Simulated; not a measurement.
# Li5MnAs6Se12: one cell, many SCF starts, part 3 of 3

Wanted: the lowest electronic state of Li5MnAs6Se12 in this cell. One SCF may end in a higher state, so several starts are tried. System: Li₅MnAs₆Se₁₂, a supercell of a measured crystal with one cation replaced (not relaxed); the cell holds 24 atoms. One Li of COD entry 4102048 is replaced by Mn, with no charge compensation.

DFT PBE+U, PAW, plane waves, scalar-relativistic; U − J = 2.6 eV on Mn d. The steps go on from the part before.

**4. Spin on, no moments given (the program may seed its own), plain SCF**

File input.yaml:

```yaml
crystal:
  lattice:
    - [16.65219, 0.0, 0.0]
    - [-0.081, 5.57647082, 0.0]
    - [-0.14763, -0.26698946, 5.57194704]
  atoms:
    - { symbol: Li, position: [0.23983, 0.94491, 0.28173] }
    - { symbol: Li, position: [0.57316333, 0.94491, 0.28173] }
    - { symbol: Li, position: [0.90649667, 0.94491, 0.28173] }
    - { symbol: Mn, position: [0.09350333, 0.05509, 0.71827] }
    - { symbol: Li, position: [0.42683667, 0.05509, 0.71827] }
    - { symbol: Li, position: [0.76017, 0.05509, 0.71827] }
    - { symbol: As, position: [0.26822667, 0.53759, 0.74965] }
    - { symbol: As, position: [0.60156, 0.53759, 0.74965] }
    - { symbol: As, position: [0.93489333, 0.53759, 0.74965] }
    - { symbol: As, position: [0.06510667, 0.46241, 0.25035] }
    - { symbol: As, position: [0.39844, 0.46241, 0.25035] }
    - { symbol: As, position: [0.73177333, 0.46241, 0.25035] }
    - { symbol: Se, position: [0.25316667, 0.49493, 0.26993] }
    - { symbol: Se, position: [0.5865, 0.49493, 0.26993] }
    - { symbol: Se, position: [0.91983333, 0.49493, 0.26993] }
    - { symbol: Se, position: [0.08016667, 0.50507, 0.73007] }
    - { symbol: Se, position: [0.4135, 0.50507, 0.73007] }
    - { symbol: Se, position: [0.74683333, 0.50507, 0.73007] }
    - { symbol: Se, position: [0.24802, 0.96748, 0.73043] }
    - { symbol: Se, position: [0.58135333, 0.96748, 0.73043] }
    - { symbol: Se, position: [0.91468667, 0.96748, 0.73043] }
    - { symbol: Se, position: [0.08531333, 0.03252, 0.26957] }
    - { symbol: Se, position: [0.41864667, 0.03252, 0.26957] }
    - { symbol: Se, position: [0.75198, 0.03252, 0.26957] }
hamiltonian:
  xc: pbe
  pseudopotentials: { kind: paw }
  hubbard: { sites: [{ species: Mn, l: d, u_eff: 2.6 }] }
basis:
  ecutwfc: 420
kpoints:
  mp_grid: { grid: [1, 2, 2] }
scf:
  occupations: { method: fermi_dirac, width: 0.01 }
  lower_state_search: "off"
output:
  forces: true
  stress: true
magnetization:
  spin_polarized: true
```

The run is started by

```bash
> dft run input.yaml --threads 4 --pin off --max-ram 9216MiB --backend cpu --events-out ev --progress --plain --runs-dir out
```

Standard output, cut to the lines that bear on the results:

```text
[... 30 lines as in an earlier run ...]
[...]
[... 2 lines as in an earlier run ...]
SCF iter   1: F=—  HF=-99733.085561 eV  |F-HF|=—  |Δ(HF+E_count)|=         —  Δρ=1.00e-1 (↑1.00e-1 ↓1.00e-1)  dr2=5.41e2  dr2_m=0.00e0  M=0.000 μB ∫|m|=0.000 μB  β_m=0.30  ethr=3.10e-3  ⟨swp⟩=6.0  Hψ=2635  notcnv=0  defer=1
[...]
[... 1 line as in an earlier run ...]
[...]
[... 1 line as in an earlier run ...]
[...]
[... 1 line as in an earlier run ...]
[...]
SCF converged after 23 iterations
Magnetization: 4.9965 μB (158.4983 up, 153.5017 down)
Absolute magnetization: 5.1453 μB (∫|ρ↑−ρ↓|, with the PAW one-centre terms)
Spin contamination: 0.0762 ħ² per cell (⟨S²⟩ above its minimum at these occupations)
[...]
Free energy (F): -99695.463785 eV
[...]
E sigma→0 (E₀):  -99695.463653 eV
Entropy (-TS):   -0.000265 eV (-0.011 meV/atom)
Fermi energy:    7.686289 eV
[... 48 lines left out: energy terms, forces, stress ...]
Occupation matrices written to <dir>
```

It took 24 s on 4 threads of Arm Neoverse V2, shared host; peak memory 2.2 GiB.

This is the state of step 2 again (ferromagnetic), after 23 iterations.

**5. Usual moment scaled by 0.03, plain SCF**

Changes to input.yaml since step 4:

```diff
@@ -9,3 +9,3 @@
     - { symbol: Li, position: [0.90649667, 0.94491, 0.28173] }
-    - { symbol: Mn, position: [0.09350333, 0.05509, 0.71827] }
+    - { symbol: Mn, position: [0.09350333, 0.05509, 0.71827], spin: 0.14 }
     - { symbol: Li, position: [0.42683667, 0.05509, 0.71827] }
@@ -30,2 +30,4 @@
     - { symbol: Se, position: [0.75198, 0.03252, 0.26957] }
+magnetization:
+  spin_polarized: true
 hamiltonian:
@@ -44,3 +46,5 @@
   stress: true
-magnetization:
-  spin_polarized: true
+  write_density: true
+  write_potential: true
+  elf: true
+  volumetric_format: npy
```

The run is started by

```bash
> dft run input.yaml --threads 4 --pin off --max-ram 9216MiB --backend cpu --events-out ev --progress --plain --runs-dir out
```

Standard output, cut to the lines that bear on the results:

```text
[... 32 lines as in an earlier run ...]
Starting moments: Σ|m| = 0.14 μB on 1 of 24 sites
[... 2 lines as in an earlier run ...]
SCF iter   1: F=—  HF=-99730.483813 eV  |F-HF|=—  |Δ(HF+E_count)|=         —  Δρ=1.01e-1 (↑9.71e-2 ↓1.01e-1)  dr2=5.30e2  dr2_m=2.08e-2  M=0.005 μB ∫|m|=0.016 μB  β_m=0.30  ethr=3.10e-3  ⟨swp⟩=6.0  Hψ=5222  notcnv=0
[...]
[... 1 line as in an earlier run ...]
[...]
[... 1 line as in an earlier run ...]
[...]
SCF converged after 25 iterations
Magnetization: 4.9965 μB (158.4983 up, 153.5017 down)
Absolute magnetization: 5.1452 μB (∫|ρ↑−ρ↓|, with the PAW one-centre terms)
Spin contamination: 0.0762 ħ² per cell (⟨S²⟩ above its minimum at these occupations)
[...]
Free energy (F): -99695.463785 eV
[...]
E sigma→0 (E₀):  -99695.463653 eV
Entropy (-TS):   -0.000265 eV (-0.011 meV/atom)
Fermi energy:    7.686290 eV
[... 53 lines left out: energy terms, forces, stress, bands ...]
Occupation matrices written to <dir>
```

Run time: 36 s. Hardware: 4 threads of Arm Neoverse V2, shared host; peak memory 2.2 GiB.

This is the state of step 2 again (ferromagnetic), after 25 iterations.

**6. Moments + scaled by 1.4, plain SCF**

Changes to input.yaml since step 5:

```diff
@@ -9,3 +9,3 @@
     - { symbol: Li, position: [0.90649667, 0.94491, 0.28173] }
-    - { symbol: Mn, position: [0.09350333, 0.05509, 0.71827], spin: 0.14 }
+    - { symbol: Mn, position: [0.09350333, 0.05509, 0.71827], spin: 6.3 }
     - { symbol: Li, position: [0.42683667, 0.05509, 0.71827] }
@@ -46,5 +46 @@
   stress: true
-  write_density: true
-  write_potential: true
-  elf: true
-  volumetric_format: npy
```

The run is started by

```bash
> dft run input.yaml --threads 4 --pin off --max-ram 9216MiB --backend cpu --events-out ev --progress --plain --runs-dir out
```

Standard output, cut to the lines that bear on the results:

```text
[... 17 lines as in an earlier run ...]
Bands: 191, of which v1, the nominal top of the filled ones, is band 156 counted from 1 (155 counted from 0)
[... 14 lines as in an earlier run ...]
Starting moments: Σ|m| = 6.3 μB on 1 of 24 sites
[... 2 lines as in an earlier run ...]
[...]
[... 1 line as in an earlier run ...]
[...]
SCF converged after 16 iterations
Magnetization: 4.9965 μB (158.4983 up, 153.5017 down)
Absolute magnetization: 5.1453 μB (∫|ρ↑−ρ↓|, with the PAW one-centre terms)
Spin contamination: 0.0762 ħ² per cell (⟨S²⟩ above its minimum at these occupations)
[...]
Free energy (F): -99695.463785 eV
[...]
E sigma→0 (E₀):  -99695.463653 eV
Entropy (-TS):   -0.000265 eV (-0.011 meV/atom)
Fermi energy:    7.686291 eV
[... 48 lines left out: energy terms, forces, stress ...]
Occupation matrices written to <dir>
```

Run time: 23 s. Hardware: 4 threads of Arm Neoverse V2, shared host; peak memory 2.2 GiB.

The run ends in the same state as step 2 (ferromagnetic); it took 16 iterations.

**7. The runs side by side**

| step | iterations | state | moments of Mn4 (μB) | total (μB) | gap (eV) | pressure (GPa) | above lowest (meV/atom) |
| --- | --- | --- | --- | --- | --- | --- | --- |
| 2 | 18 | 1 | 4.30 | 5.00 | none | 3.0 | 0.0 |
| 3 | 34 | 2 | 0.00 | 0.00 | 0.08 | 1.5 | 151 |
| 4 | 23 | 1 | 4.30 | 5.00 | none | 3.0 | 0.0 |
| 5 | 25 | 1 | 4.30 | 5.00 | none | 3.0 | 0.0 |
| 6 | 16 | 1 | 4.30 | 5.00 | none | 3.0 | 0.0 |

States are numbered from the lowest. Starts by step: 2 usual moment, plain SCF; 3 no spin polarisation; 4 spin on, no moments given (the program may seed its own), plain SCF; 5 usual moment scaled by 0.03, plain SCF; 6 moments + scaled by 1.4, plain SCF.

The 5 runs of this session took 2.2 min in all, from 23 s to 36 s each.

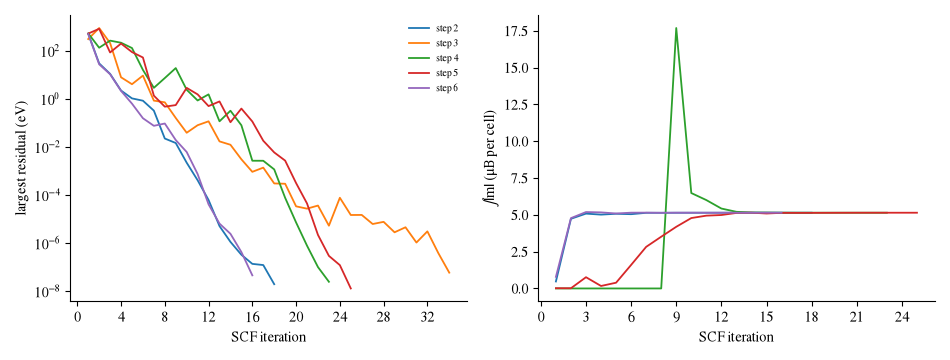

Residual and absolute moment along the iterations.

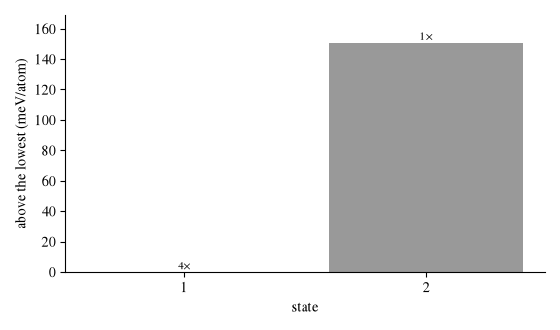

Energy of each distinct state, with the number of starts that reached it (red ferromagnetic, blue opposed moments, grey non-magnetic, green other).

**8. Summary of results**

What follows sums up all 3 parts.

```
                      quantity                                                     value
               distinct states                                   2 from 5 converged runs
lowest state from plain starts                                             ferromagnetic
                   its moments                                               Mn4 4.30 μB
                  total moment                                          5.00 μB per cell
             gap on the k-mesh                                                      none
                      pressure                                                   3.0 GPa
                 largest force                                                1.400 eV/Å
                    next state  non-magnetic (no spin polarisation), 151 meV/atom higher
```

**Reading.** The 5 converged runs end in 2 distinct states. Switching spin polarisation off costs 151 meV/atom in free energy, smearing entropy included. These are lowest states among those tried, not proven ground states. The cell holds one magnetic atom, so no order but the parallel one can form in it. The mesh is coarse, so energy differences (and at times their sign) aren't converged.
